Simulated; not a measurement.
# Ti₂Ga₃ seen along its three axes

Ti₂Ga₃ (space group P4/m, No. 83), with a = 6.243 Å and c = 3.978 Å. Cell and atoms were relaxed with r²SCAN.

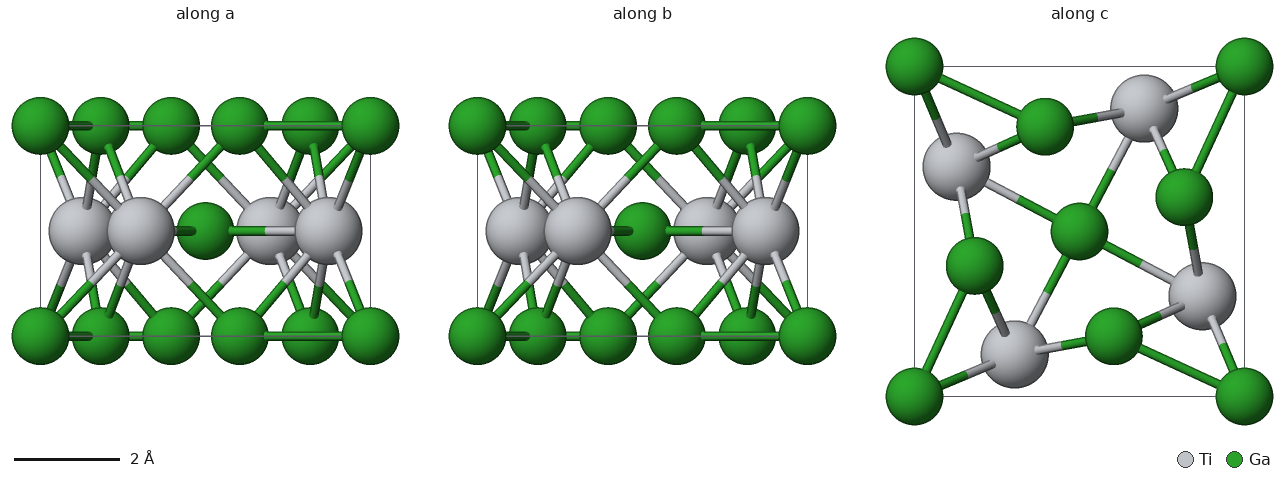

Down c the outline of the cell is a square, 6.24 Å on a side. The other two views show the cell's height c = 3.98 Å.

Atoms that lie behind one another merge in such a view: the 21 balls drawn show at 17 places down a, 17 places down b and 13 places down c.

The run says nothing on whether this crystal structure is the stable one.

Measured cost: 67 s on 4 threads of Arm Neoverse V2, shared host (cell relaxation, r2SCAN, Ti2Ga3, 10 atoms, k-mesh 6×6×10, cutoff 500 eV).
